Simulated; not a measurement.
**CH7FSiSn: single points with varied inputs**

How do the results and run time of CH7FSiSn respond when the settings are drawn wide?

Computed with an electronic-structure code, Gaussian basis. Level: the settings change from run to run.

## Step 1: The geometry

The structure was relaxed beforehand with PBE0-D4 in a triple-zeta def2 set. Sn takes a core potential in def2 sets; no spin-orbit term is included.

11 atoms, charge 0, spin multiplicity 1.

Atoms are counted from 1 here; the program's logs count them from 0.

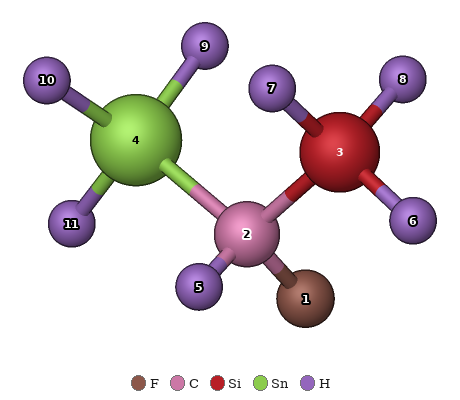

The geometry (fluorine brown, carbon pink, silicon red, tin green, hydrogen purple); atoms are numbered from 1 in the order of the file.

## Step 2: B97/def2-TZVPP

Options: finite nuclei, the search for lower states set to full.

in.yaml reads:

```yaml
crystal:
  periodic: [false, false, false]
  atoms:
    - {symbol: F, position_ang: [-1.725223, 0.994081, -0.152959]}
    - {symbol: C, position_ang: [-0.360487, 0.694371, -0.274725]}
    - {symbol: Si, position_ang: [0.485807, 0.834111, 1.404351]}
    - {symbol: Sn, position_ang: [-0.180148, -1.272135, -1.195767]}
    - {symbol: H, position_ang: [0.073733, 1.415825, -0.976772]}
    - {symbol: H, position_ang: [0.332971, 2.196531, 1.978639]}
    - {symbol: H, position_ang: [1.928623, 0.538810, 1.188122]}
    - {symbol: H, position_ang: [-0.085922, -0.164511, 2.343427]}
    - {symbol: H, position_ang: [-0.663460, -2.462277, -0.074557]}
    - {symbol: H, position_ang: [1.446975, -1.525169, -1.648904]}
    - {symbol: H, position_ang: [-1.187369, -1.306836, -2.570254]}
basis:
  gaussian: {orbitals: def2-TZVPP, nuclear_model: gaussian}
hamiltonian: {xc: {name: B97}}
scf: {lower_state_search: full}
output: {forces: true}
```

Launch:

```console
> dft run in.yaml --threads 4 --pin off --events-out ev --progress --plain --max-ram 10444MiB
```

What it wrote:

```text
Functional definition: B97
  name "B97"
  cite "Becke, J. Chem. Phys. 107, 8554 (1997) doi:10.1063/1.475007"
  parameter cx = 0.1943
  parameter cx0 = 0.8094
  parameter cx1 = 0.5073
  parameter cx2 = 0.7481
  parameter css0 = 0.1737
  parameter css1 = 2.3487
  parameter css2 = -2.4868
  parameter cos0 = 0.9454
  parameter cos1 = 0.7471
  parameter cos2 = -4.5961
  exchange = spin_sum(e_x_unif_s*poly(b97_u_x, cx0, cx1, cx2)) + cx*exact_x
  correlation = spin_sum(e_c_pw_same_spin*poly(b97_u_same, css0, css1, css2))
      + integral(e_c_pw_opposite_spin*poly(b97_u_opposite, cos0, cos1, cos2))
1472 factors; their error is unknown
mean field evaluation 1: about -17572.6438 eV, gradient 3.9e1 eV
mean field evaluation 2: about -17569.5599 eV, gradient 5.1e1 eV
mean field evaluation 4: about -17576.0063 eV, gradient 1.5e0 eV
mean field evaluation 8: about -17576.0095 eV, gradient 5.2e-2 eV
mean field evaluation 16: about -17576.0775 eV, gradient 1.1e-4 eV
mean field -17576.07747929 eV, -645.9089338706 hartree, gradient 1.3e-5 eV, S^2 0.000000; 0 other end points of the search recorded, 0 dependent functions left out
the calculation of the forces begins
reference -17576.07751560 eV, -645.9089352052 hartree; 29, 29 occupied and 223, 223 virtual orbitals, 1472 factors
Total energy: -17576.07751560 eV, -645.9089352052 hartree
Atom 0 at    -1.725223     0.994081    -0.152959 Å, force    -0.344681     0.087793     0.021193 eV/Å
Atom 1 at    -0.360487     0.694371    -0.274725 Å, force     0.242596     0.079606    -0.032214 eV/Å
Atom 2 at     0.485807     0.834111     1.404351 Å, force     0.087948     0.036902     0.159175 eV/Å
Atom 3 at    -0.180148    -1.272135    -1.195767 Å, force     0.008075    -0.142872    -0.095950 eV/Å
Atom 4 at     0.073733     1.415825    -0.976772 Å, force     0.002389     0.011609    -0.017409 eV/Å
Atom 5 at     0.332971     2.196531     1.978639 Å, force     0.006937    -0.022841     0.000151 eV/Å
Atom 6 at     1.928623     0.538810     1.188122 Å, force    -0.021884     0.010051     0.017574 eV/Å
Atom 7 at    -0.085922    -0.164511     2.343427 Å, force     0.013328     0.023453    -0.009277 eV/Å
Atom 8 at    -0.663460    -2.462277    -0.074557 Å, force    -0.021445    -0.057163     0.041792 eV/Å
Atom 9 at     1.446975    -1.525169    -1.648904 Å, force     0.068648    -0.017900    -0.024174 eV/Å
Atom 10 at    -1.187369    -1.306836    -2.570254 Å, force    -0.041911    -0.008638    -0.060862 eV/Å
Dipole moment:     0.250420    -0.023179    -0.083557 e Å
```

Run time: 25 s. Hardware: 4 threads, shared host; peak memory 0.81 GiB.

Largest force 0.356 eV/Å, dipole 1.27 D.

## Step 3: SPW92/def2-SVPD

This run has charge -1, multiplicity 2, atoms shaken by 0.08 Å, relativity set to scalar, the search for lower states set to full.

in.yaml reads:

```yaml
crystal:
  periodic: [false, false, false]
  atoms:
    - {symbol: F, position_ang: [-1.761250, 0.935703, 0.047279]}
    - {symbol: C, position_ang: [-0.380641, 0.455592, -0.204796]}
    - {symbol: Si, position_ang: [0.475826, 0.826353, 1.439832]}
    - {symbol: Sn, position_ang: [-0.085936, -1.184864, -1.094341]}
    - {symbol: H, position_ang: [-0.001178, 1.461783, -0.943374]}
    - {symbol: H, position_ang: [0.358399, 2.280059, 2.049206]}
    - {symbol: H, position_ang: [1.793153, 0.656569, 1.164939]}
    - {symbol: H, position_ang: [-0.060035, -0.281797, 2.391753]}
    - {symbol: H, position_ang: [-0.668307, -2.491404, 0.038140]}
    - {symbol: H, position_ang: [1.575661, -1.602844, -1.707693]}
    - {symbol: H, position_ang: [-1.144408, -1.210047, -2.541384]}
basis:
  gaussian: {orbitals: def2-SVPD}
total_charge: -1
magnetization: {spin_polarized: true, initial_magnetization: 1}
hamiltonian: {xc: {name: SPW92}, pseudopotentials: {relativity: scalar}}
scf: {lower_state_search: full}
output: {forces: true}
```

The command is unchanged.

What it wrote:

```text
Functional definition: SPW92
  name "SPW92"
  cite "Dirac, Proc. Camb. Phil. Soc. 26, 376 (1930) doi:10.1017/S0305004100016108"
  cite "Slater, Phys. Rev. 81, 385 (1951) doi:10.1103/PhysRev.81.385"
  cite "Perdew & Wang, Phys. Rev. B 45, 13244 (1992) doi:10.1103/PhysRevB.45.13244"
  exchange = slater_x
  correlation = pw_c
1383 factors; their error is unknown
mean field evaluation 1: about -17510.5597 eV, gradient 3.1e1 eV
mean field evaluation 2: about -17500.1459 eV, gradient 6.0e1 eV
mean field evaluation 4: about -17515.4483 eV, gradient 1.0e1 eV
mean field evaluation 8: about -17516.0180 eV, gradient 3.4e-1 eV
mean field evaluation 16: about -17515.9840 eV, gradient 1.7e-3 eV
mean field evaluation 32: about -17515.4409 eV, gradient 6.7e0 eV
mean field evaluation 64: about -17515.8337 eV, gradient 1.4e0 eV
mean field evaluation 96: about -17515.9715 eV, gradient 3.3e-1 eV
mean field evaluation 128: about -17515.9840 eV, gradient 9.3e-5 eV
mean field evaluation 160: about -17420.2012 eV, gradient 1.3e2 eV
mean field evaluation 192: about -17511.6801 eV, gradient 2.4e1 eV
mean field evaluation 224: about -17516.0034 eV, gradient 1.6e0 eV
mean field evaluation 256: about -17515.9839 eV, gradient 1.4e-1 eV
mean field -17515.98404913 eV, -643.7005410450 hartree, gradient 1.8e-6 eV, S^2 0.750918; 18 other end points of the search recorded, 0 dependent functions left out
the calculation of the forces begins
reference -17515.98410762 eV, -643.7005431946 hartree; 30, 29 occupied and 125, 126 virtual orbitals, 1383 factors
Total energy: -17515.98410762 eV, -643.7005431946 hartree
Relativity: scalar
Atom 0 at    -1.761250     0.935703     0.047279 Å, force    -1.233874     0.441891     0.099255 eV/Å
Atom 1 at    -0.380641     0.455592    -0.204796 Å, force     0.589993     7.339755     1.000662 eV/Å
Atom 2 at     0.475826     0.826353     1.439832 Å, force    -3.726043    -0.090221     0.436025 eV/Å
Atom 3 at    -0.085936    -1.184864    -1.094341 Å, force     0.013914    -4.961137    -1.907672 eV/Å
Atom 4 at    -0.001178     1.461783    -0.943374 Å, force    -0.611365    -2.504933     1.470623 eV/Å
Atom 5 at     0.358399     2.280059     2.049206 Å, force    -0.098433    -0.737289    -0.151261 eV/Å
Atom 6 at     1.793153     0.656569     1.164939 Å, force     3.674078    -0.334207    -0.340594 eV/Å
Atom 7 at    -0.060035    -0.281797     2.391753 Å, force     0.452012     0.596533    -0.064320 eV/Å
Atom 8 at    -0.668307    -2.491404     0.038140 Å, force     0.263494     0.532981    -0.643549 eV/Å
Atom 9 at     1.575661    -1.602844    -1.707693 Å, force     0.220706    -0.095187    -0.299673 eV/Å
Atom 10 at    -1.144408    -1.210047    -2.541384 Å, force     0.455519    -0.188185     0.400503 eV/Å
Dipole moment:     0.249153    -0.032852    -0.106457 e Å
```

It took 55 s on 4 threads, shared host.

Largest force 7.431 eV/Å, ⟨S²⟩ 0.751.

## Step 4: r2SCAN50/def2-TZVPD

Options: charge +1, multiplicity 2, atoms shaken by 0.15 Å, a grid of angular degree 11, D3(BJ) with three-body dispersion.

in.yaml reads:

```yaml
crystal:
  periodic: [false, false, false]
  atoms:
    - {symbol: F, position_ang: [-1.925878, 1.231857, -0.004771]}
    - {symbol: C, position_ang: [-0.365990, 0.650444, -0.303624]}
    - {symbol: Si, position_ang: [0.273184, 0.751164, 1.510344]}
    - {symbol: Sn, position_ang: [-0.318834, -1.631502, -1.299562]}
    - {symbol: H, position_ang: [-0.097734, 1.410727, -1.106822]}
    - {symbol: H, position_ang: [0.054106, 2.084982, 1.975110]}
    - {symbol: H, position_ang: [2.189510, 0.783012, 1.117697]}
    - {symbol: H, position_ang: [-0.247626, 0.167340, 2.321245]}
    - {symbol: H, position_ang: [-0.428379, -2.533915, 0.032019]}
    - {symbol: H, position_ang: [1.517277, -1.425335, -1.764620]}
    - {symbol: H, position_ang: [-1.023169, -1.241208, -2.841435]}
basis:
  gaussian: {orbitals: def2-TZVPD, final_grid: {core_spheres: 5, valence_spheres: 4, degree: 11}}
total_charge: 1
magnetization: {spin_polarized: true, initial_magnetization: 1}
hamiltonian: {xc: {name: r2SCAN50}, dispersion: d3bjatm}
```

Same command.

What it wrote:

```text
Functional definition: r2SCAN50
  name "r2SCAN50"
  cite "Bursch, Neugebauer, Ehlert & Grimme, J. Chem. Phys. 156, 134105 (2022) doi:10.1063/5.0086040"
  cite "Furness, Kaplan, Ning, Perdew & Sun, J. Phys. Chem. Lett. 11, 8208 (2020) doi:10.1021/acs.jpclett.0c02405"
  cite "Furness, Kaplan, Ning, Perdew & Sun, J. Phys. Chem. Lett. 11, 9248 (2020) doi:10.1021/acs.jpclett.0c03077"
  parent r2scan
  parameter a = 0.5
  parameter k0 = 0.174
  parameter k1 = 0.065
  parameter a1 = 4.9479
  exchange = (1 - a)*r2scan_x(k0 = k0, k1 = k1, a1 = a1) + a*exact_x
  correlation = r2scan_c
1660 factors; their error is unknown
mean field evaluation 1: about -17544.4447 eV, gradient 5.2e1 eV
mean field evaluation 2: about -17273.3312 eV, gradient 1.8e2 eV
mean field evaluation 4: about -17556.6389 eV, gradient 2.2e1 eV
mean field evaluation 8: about -17559.4511 eV, gradient 9.0e-1 eV
mean field evaluation 16: about -17559.6761 eV, gradient 4.0e-2 eV
mean field evaluation 32: about -17559.6763 eV, gradient 1.3e-4 eV
mean field -17559.67626518 eV, -645.3062003691 hartree, gradient 1.4e-5 eV, S^2 0.760655; 2 other end points of the search recorded, 0 dependent functions left out
reference -17559.67627555 eV, -645.3062007505 hartree; 29, 28 occupied and 210, 211 virtual orbitals, 1660 factors
Total energy: -17559.77481286 eV, -645.3098219296 hartree
```

Run time: 46 s. Hardware: 4 threads, shared host; peak memory 1.3 GiB.

⟨S²⟩ 0.761.

## Step 5: PBE/def2-SVPD

This run has charge -1, multiplicity 2.

in.yaml reads:

```yaml
crystal:
  periodic: [false, false, false]
  atoms:
    - {symbol: F, position_ang: [-1.725223, 0.994081, -0.152959]}
    - {symbol: C, position_ang: [-0.360487, 0.694371, -0.274725]}
    - {symbol: Si, position_ang: [0.485807, 0.834111, 1.404351]}
    - {symbol: Sn, position_ang: [-0.180148, -1.272135, -1.195767]}
    - {symbol: H, position_ang: [0.073733, 1.415825, -0.976772]}
    - {symbol: H, position_ang: [0.332971, 2.196531, 1.978639]}
    - {symbol: H, position_ang: [1.928623, 0.538810, 1.188122]}
    - {symbol: H, position_ang: [-0.085922, -0.164511, 2.343427]}
    - {symbol: H, position_ang: [-0.663460, -2.462277, -0.074557]}
    - {symbol: H, position_ang: [1.446975, -1.525169, -1.648904]}
    - {symbol: H, position_ang: [-1.187369, -1.306836, -2.570254]}
basis:
  gaussian: {orbitals: def2-SVPD}
total_charge: -1
magnetization: {spin_polarized: true, initial_magnetization: 1}
hamiltonian: {xc: {name: PBE}}
output: {forces: true}
```

Same command.

What it wrote:

```text
Functional definition: PBE
  name "PBE"
  cite "Perdew, Burke & Ernzerhof, Phys. Rev. Lett. 77, 3865 (1996) doi:10.1103/PhysRevLett.77.3865"
  parent pbe
  parameter kappa = 0.804
  parameter beta = 0.06672455060314922
  exchange = pbe_x(kappa = kappa, mu = beta*pi^2/3)
  correlation = pbe_c(beta = beta)
1383 factors; their error is unknown
mean field evaluation 1: about -17556.7627 eV, gradient 2.8e1 eV
mean field evaluation 2: about -17551.1894 eV, gradient 4.7e1 eV
mean field evaluation 4: about -17560.4758 eV, gradient 8.1e0 eV
mean field evaluation 8: about -17560.9322 eV, gradient 4.6e-1 eV
mean field evaluation 16: about -17560.8983 eV, gradient 4.0e-2 eV
mean field evaluation 32: about -17560.8983 eV, gradient 9.8e-6 eV
mean field evaluation 64: about -17560.8770 eV, gradient 1.1e-1 eV
mean field -17560.89832389 eV, -645.3511101985 hartree, gradient 9.8e-6 eV, S^2 0.750705; 10 other end points of the search recorded, 0 dependent functions left out
the calculation of the forces begins
reference -17560.89838888 eV, -645.3511125867 hartree; 30, 29 occupied and 125, 126 virtual orbitals, 1383 factors
Total energy: -17560.89838888 eV, -645.3511125867 hartree
Atom 0 at    -1.725223     0.994081    -0.152959 Å, force    -0.970206     0.169439     0.031064 eV/Å
Atom 1 at    -0.360487     0.694371    -0.274725 Å, force     0.687820     0.438143     0.655396 eV/Å
Atom 2 at     0.485807     0.834111     1.404351 Å, force    -0.120794     0.205954    -0.183974 eV/Å
Atom 3 at    -0.180148    -1.272135    -1.195767 Å, force    -0.084648    -0.654727    -0.337936 eV/Å
Atom 4 at     0.073733     1.415825    -0.976772 Å, force     0.238414     0.447689    -0.340129 eV/Å
Atom 5 at     0.332971     2.196531     1.978639 Å, force     0.120953     0.430691     0.531094 eV/Å
Atom 6 at     1.928623     0.538810     1.188122 Å, force     0.329568     0.010695    -0.043292 eV/Å
Atom 7 at    -0.085922    -0.164511     2.343427 Å, force    -0.163410    -0.183375     0.222782 eV/Å
Atom 8 at    -0.663460    -2.462277    -0.074557 Å, force    -0.082680    -0.493436     0.284210 eV/Å
Atom 9 at     1.446975    -1.525169    -1.648904 Å, force     0.410786    -0.138801    -0.128989 eV/Å
Atom 10 at    -1.187369    -1.306836    -2.570254 Å, force    -0.365803    -0.232272    -0.690226 eV/Å
Dipole moment:    -0.016810     0.961018     0.291546 e Å
```

Run time: 42 s. Hardware: 4 threads, shared host.

Largest force 1.046 eV/Å, ⟨S²⟩ 0.751.

## Step 6: B97/def2-TZVP

in.yaml, as its differences from that of step 5:

```diff
@@ -15,6 +15,4 @@
 basis:
-  gaussian: {orbitals: def2-SVPD}
-total_charge: -1
-magnetization: {spin_polarized: true, initial_magnetization: 1}
-hamiltonian: {xc: {name: PBE}}
+  gaussian: {orbitals: def2-TZVP}
+hamiltonian: {xc: {name: B97}}
 output: {forces: true}
```

The command is unchanged.

What it wrote:

```text
Functional definition: B97
  name "B97"
  cite "Becke, J. Chem. Phys. 107, 8554 (1997) doi:10.1063/1.475007"
  parameter cx = 0.1943
  parameter cx0 = 0.8094
  parameter cx1 = 0.5073
  parameter cx2 = 0.7481
  parameter css0 = 0.1737
  parameter css1 = 2.3487
  parameter css2 = -2.4868
  parameter cos0 = 0.9454
  parameter cos1 = 0.7471
  parameter cos2 = -4.5961
  exchange = spin_sum(e_x_unif_s*poly(b97_u_x, cx0, cx1, cx2)) + cx*exact_x
  correlation = spin_sum(e_c_pw_same_spin*poly(b97_u_same, css0, css1, css2))
      + integral(e_c_pw_opposite_spin*poly(b97_u_opposite, cos0, cos1, cos2))
1337 factors; their error is unknown
mean field evaluation 1: about -17572.6065 eV, gradient 3.9e1 eV
mean field evaluation 2: about -17569.5275 eV, gradient 5.1e1 eV
mean field evaluation 4: about -17575.9552 eV, gradient 1.5e0 eV
mean field evaluation 8: about -17576.0430 eV, gradient 4.6e-2 eV
mean field evaluation 16: about -17576.0430 eV, gradient 1.8e-5 eV
mean field -17576.04303365 eV, -645.9076680169 hartree, gradient 1.8e-5 eV, S^2 0.000000; 0 other end points of the search recorded, 0 dependent functions left out
the calculation of the forces begins
reference -17576.04307056 eV, -645.9076693731 hartree; 29, 29 occupied and 162, 162 virtual orbitals, 1337 factors
Total energy: -17576.04307056 eV, -645.9076693731 hartree
Atom 0 at    -1.725223     0.994081    -0.152959 Å, force    -0.348801     0.088409     0.022143 eV/Å
Atom 1 at    -0.360487     0.694371    -0.274725 Å, force     0.232886     0.060903    -0.018863 eV/Å
Atom 2 at     0.485807     0.834111     1.404351 Å, force     0.086663     0.035191     0.158426 eV/Å
Atom 3 at    -0.180148    -1.272135    -1.195767 Å, force     0.007919    -0.142160    -0.091899 eV/Å
Atom 4 at     0.073733     1.415825    -0.976772 Å, force     0.015323     0.033495    -0.034541 eV/Å
Atom 5 at     0.332971     2.196531     1.978639 Å, force     0.005488    -0.016296     0.001981 eV/Å
Atom 6 at     1.928623     0.538810     1.188122 Å, force    -0.015525     0.009101     0.015575 eV/Å
Atom 7 at    -0.085922    -0.164511     2.343427 Å, force     0.010628     0.019789    -0.005707 eV/Å
Atom 8 at    -0.663460    -2.462277    -0.074557 Å, force    -0.021944    -0.059797     0.041899 eV/Å
Atom 9 at     1.446975    -1.525169    -1.648904 Å, force     0.070984    -0.019433    -0.025805 eV/Å
Atom 10 at    -1.187369    -1.306836    -2.570254 Å, force    -0.043622    -0.009202    -0.063207 eV/Å
Dipole moment:     0.251184    -0.021879    -0.084554 e Å
```

It took 15 s on 4 threads, shared host.

Largest force 0.361 eV/Å, dipole 1.28 D.

## Step 7: B97/def2-SVPD

Options: atoms shaken by 0.03 Å, a point charge of 0.50 e beside it.

in.yaml reads:

```yaml
crystal:
  periodic: [false, false, false]
  atoms:
    - {symbol: F, position_ang: [-1.774865, 0.946426, -0.141888]}
    - {symbol: C, position_ang: [-0.383077, 0.724713, -0.180350]}
    - {symbol: Si, position_ang: [0.450508, 0.837942, 1.377274]}
    - {symbol: Sn, position_ang: [-0.171037, -1.279534, -1.163763]}
    - {symbol: H, position_ang: [0.085566, 1.389336, -0.992794]}
    - {symbol: H, position_ang: [0.348992, 2.169367, 1.940721]}
    - {symbol: H, position_ang: [1.937118, 0.562906, 1.172636]}
    - {symbol: H, position_ang: [-0.114996, -0.194430, 2.275015]}
    - {symbol: H, position_ang: [-0.729534, -2.423103, -0.025725]}
    - {symbol: H, position_ang: [1.427870, -1.557488, -1.649708]}
    - {symbol: H, position_ang: [-1.169055, -1.288259, -2.574587]}
basis:
  gaussian: {orbitals: def2-SVPD, point_charges: [{charge: 0.50, position_ang: [4.514, -0.023, -0.274]}]}
hamiltonian: {xc: {name: B97}}
```

Launched as before.

What it wrote:

```text
Functional definition: B97
  name "B97"
  cite "Becke, J. Chem. Phys. 107, 8554 (1997) doi:10.1063/1.475007"
  parameter cx = 0.1943
  parameter cx0 = 0.8094
  parameter cx1 = 0.5073
  parameter cx2 = 0.7481
  parameter css0 = 0.1737
  parameter css1 = 2.3487
  parameter css2 = -2.4868
  parameter cos0 = 0.9454
  parameter cos1 = 0.7471
  parameter cos2 = -4.5961
  exchange = spin_sum(e_x_unif_s*poly(b97_u_x, cx0, cx1, cx2)) + cx*exact_x
  correlation = spin_sum(e_c_pw_same_spin*poly(b97_u_same, css0, css1, css2))
      + integral(e_c_pw_opposite_spin*poly(b97_u_opposite, cos0, cos1, cos2))
1441 factors; their error is unknown
mean field evaluation 1: about -17565.8994 eV, gradient 3.2e1 eV
mean field evaluation 2: about -17563.5625 eV, gradient 4.4e1 eV
mean field evaluation 4: about -17568.4242 eV, gradient 1.0e0 eV
mean field evaluation 8: about -17568.4265 eV, gradient 2.1e-2 eV
mean field evaluation 16: about -17568.5425 eV, gradient 7.9e-5 eV
mean field -17568.54253895 eV, -645.6320299206 hartree, gradient 7.9e-5 eV, S^2 0.000000; 0 other end points of the search recorded, 0 dependent functions left out
reference -17568.54257224 eV, -645.6320311441 hartree; 29, 29 occupied and 126, 126 virtual orbitals, 1441 factors
Total energy: -17568.54257224 eV, -645.6320311441 hartree
```

It took 10 s on 4 threads, shared host.

(Continued in part 2 of 2.)
